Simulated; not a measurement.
GaSi2PH8 (charge +1): single-point calculation

GaSi2PH8, charge +1, multiplicity 2, computed with UKS r2SCANh-d3bjatm/cc-pVDZ.

The geometry comes from this level: PBE0-D4/def2-TZVP.

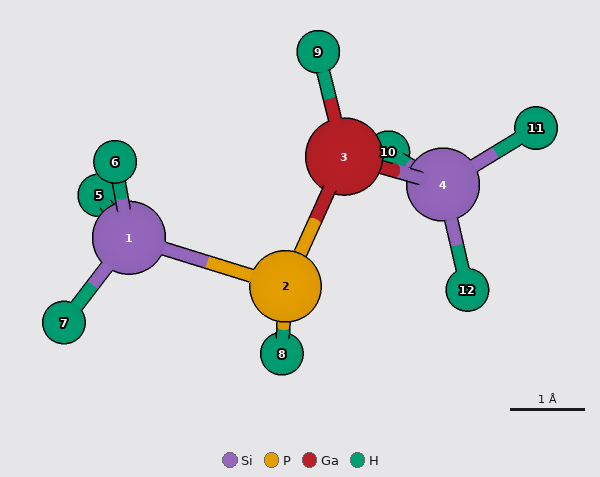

**Figure 1.** The structure (ball-and-stick view, seen at a tilt; atoms are numbered from 1 in the order of the input). Sticks mark near contacts. Bond lengths as drawn: Ga–H 1.57 Å, Ga–P 2.31 Å, Ga–Si 2.41 Å, H–P 1.42 Å, H–Si 1.49 Å and P–Si 2.24 Å.

**Input file**
```yaml
crystal:
  periodic: [false, false, false]
  atoms:
    - {symbol: Si, position_ang: [-0.758963, 2.473567, 0.270201]}
    - {symbol: P, position_ang: [-0.588663, 0.651738, 1.569673]}
    - {symbol: Ga, position_ang: [0.977974, -0.378284, 0.223815]}
    - {symbol: Si, position_ang: [0.601818, -2.608578, -0.608182]}
    - {symbol: H, position_ang: [-0.707201, 2.206475, -1.195523]}
    - {symbol: H, position_ang: [0.378815, 3.362252, 0.618220]}
    - {symbol: H, position_ang: [-2.042432, 3.165026, 0.559902]}
    - {symbol: H, position_ang: [-1.712130, -0.038258, 1.041550]}
    - {symbol: H, position_ang: [2.287965, 0.445517, -0.058978]}
    - {symbol: H, position_ang: [0.434602, -2.562911, -2.088700]}
    - {symbol: H, position_ang: [1.754284, -3.503434, -0.308103]}
    - {symbol: H, position_ang: [-0.626079, -3.213110, -0.023875]}
basis:
  gaussian: {orbitals: cc-pVDZ}
total_charge: 1
magnetization: {spin_polarized: true, initial_magnetization: 1}
hamiltonian: {xc: {name: r2SCANh}, dispersion: d3bjatm}
```

Machine: 4 threads of Arm Neoverse V2, 23 GiB of memory available, shared host.

Launched with:
```bash
dft run in.yaml --threads 4 --pin off --events-out ev --progress --plain --max-ram 10444MiB
```

**The program's output**
```
Functional definition: r2SCANh
  name "r2SCANh"
  cite "Bursch, Neugebauer, Ehlert & Grimme, J. Chem. Phys. 156, 134105 (2022) doi:10.1063/5.0086040"
  cite "Furness, Kaplan, Ning, Perdew & Sun, J. Phys. Chem. Lett. 11, 8208 (2020) doi:10.1021/acs.jpclett.0c02405"
  cite "Furness, Kaplan, Ning, Perdew & Sun, J. Phys. Chem. Lett. 11, 9248 (2020) doi:10.1021/acs.jpclett.0c03077"
  parent r2scan
  parameter a = 0.1
  parameter k0 = 0.174
  parameter k1 = 0.065
  parameter a1 = 4.9479
  exchange = (1 - a)*r2scan_x(k0 = k0, k1 = k1, a1 = a1) + a*exact_x
  correlation = r2scan_c
1224 factors; integrals over basis functions are off by at most 1.2e-3 eV
mean field evaluation 1: about -77538.1979 eV, gradient 1.4e1 eV
mean field evaluation 2: about -77538.6613 eV, gradient 1.1e1 eV
mean field evaluation 4: about -77539.6088 eV, gradient 2.1e0 eV
mean field evaluation 8: about -77539.6925 eV, gradient 3.0e-1 eV
mean field evaluation 16: about -77539.6938 eV, gradient 1.5e-3 eV
mean field evaluation 32: about -77538.9090 eV, gradient 8.7e0 eV
mean field -77539.69379175 eV, -2849.5311885546 hartree, gradient 2.7e-5 eV, S^2 0.763721; 3 other end points of the search recorded, 0 dependent functions left out
reference -77539.69380702 eV, -2849.5311891157 hartree; 41, 40 occupied and 80, 81 virtual orbitals, 1224 factors
Total energy: -77539.79427060 eV, -2849.5348810843 hartree
```

**Results in brief**

| quantity | value |
| --- | --- |
| outcome | converged |
| total energy | −77539.7943 eV |
| mean-field energy | −77539.6938 eV |
| dispersion energy | −0.1005 eV |
| ⟨S²⟩ | 0.764 |
| SCF solution under orbital rotations | stable |
| wall time | 11 s (CPU time 38 s) |
| peak memory | 0.56 GiB |
